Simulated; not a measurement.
# Si₂Mo: what the fields show

Input file:

```
crystal:
  lattice:
    - [-1.544695, 1.623305, 3.9305]
    - [1.623305, -1.544695, 3.9305]
    - [1.576695, 1.576695, -3.8985]
  atoms:
    - { symbol: Si, position: [0.333, 0.333, 0.0] }
    - { symbol: Si, position: [0.667, 0.667, 0.0] }
    - { symbol: Mo, position: [0.0, 0.0, 0.0] }
kpoints:
  mp_grid: { grid: [12, 12, 16] }
scf:
  occupations: { method: fermi_dirac, width: 0.03 }
hamiltonian:
  xc: pbe
  pseudopotentials: { kind: paw }
output:
  forces: true
  stress: true
  eigenvalues: true
  efg: { contact_densities: true }
  write_density: true
  write_potential: true
  elf: true
  volumetric_format: npy
```

Command:

```sh
dft run input.yaml --threads 1 --pin off --max-ram 6144MiB --backend cpu --events-out ev --progress --plain --runs-dir out
```

Below, planes, directions and counts refer to the conventional cell (a = 4.57 Å, b = 4.48 Å, c = 4.49 Å, α = 90.00°, β = 118.97°, γ = 90.00°).

Space group C2/m; changed on purpose from its base cell (equal xy, yz and zx shear strains of +2 %, PAW files); computed pressure about 3 GPa in this cell; computed without spin polarisation.

Level of theory: DFT, PBE, PAW with the program's default frozen-core files, scalar-relativistic.

Core electrons are frozen (PAW), and the valence fields are smoothed inside the atomic spheres.

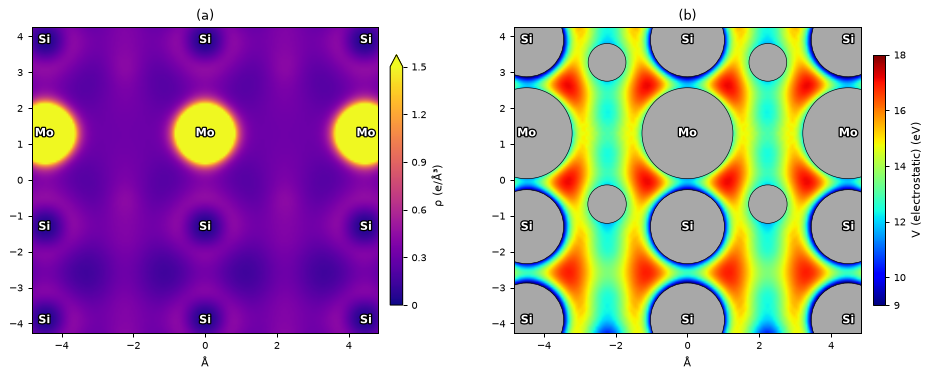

Figure 1. (a) valence charge density (pseudo); (b) electrostatic potential (local pseudopotential plus Hartree) felt by an electron on the (101) plane of the conventional cell. Grey discs cover the atomic cores in the potential map.

Interpret the plot.

- The plane passes through Si and Mo nuclei.
- Si–Mo (2.60 Å): ρ at the midpoint is about 0.41 e/Å³.
- Between the atoms the lowest density in this plane is 0.15 e/Å³.
- Outside the cores the potential energy rises away from the atoms and is highest about 1.7 Å from the nearest atoms; its zero is arbitrary.

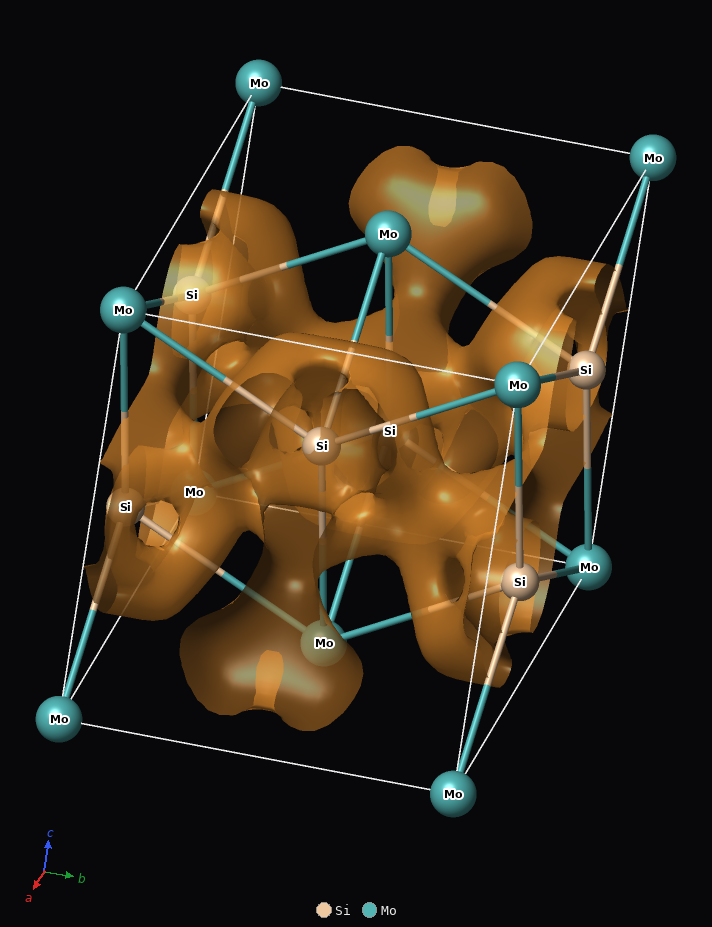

Figure 2. Isosurface of the electron localisation function at 0.55 (orange), seen at an oblique angle. Only the valence region is drawn (cores and ρ < 0.01 e/Å³ removed). Sticks mark near contacts.

Identify the bonds, lone pairs and shells in this picture.

The ELF exceeds this value in sheets that run through the cell in two directions, counted in one cell of 6 atoms. Regions shared between cells count once.


Si–Mo (2.60 Å): the ELF peaks at about 0.70 in the valence shell of Si, 0.9 Å from its nucleus, and is about 0.45 at the midpoint. Si–Mo (2.67 Å): the ELF peaks at about 0.70 in the valence shell of Si, 0.9 Å from its nucleus, and is about 0.40 at the midpoint.

Cost: the run behind this (3 atoms in its input) took 20 s on one thread of Intel Xeon Platinum 8488C (Sapphire Rapids), with a peak memory of 0.68 GiB. The host was shared, so the time is rough. The program was a development build.
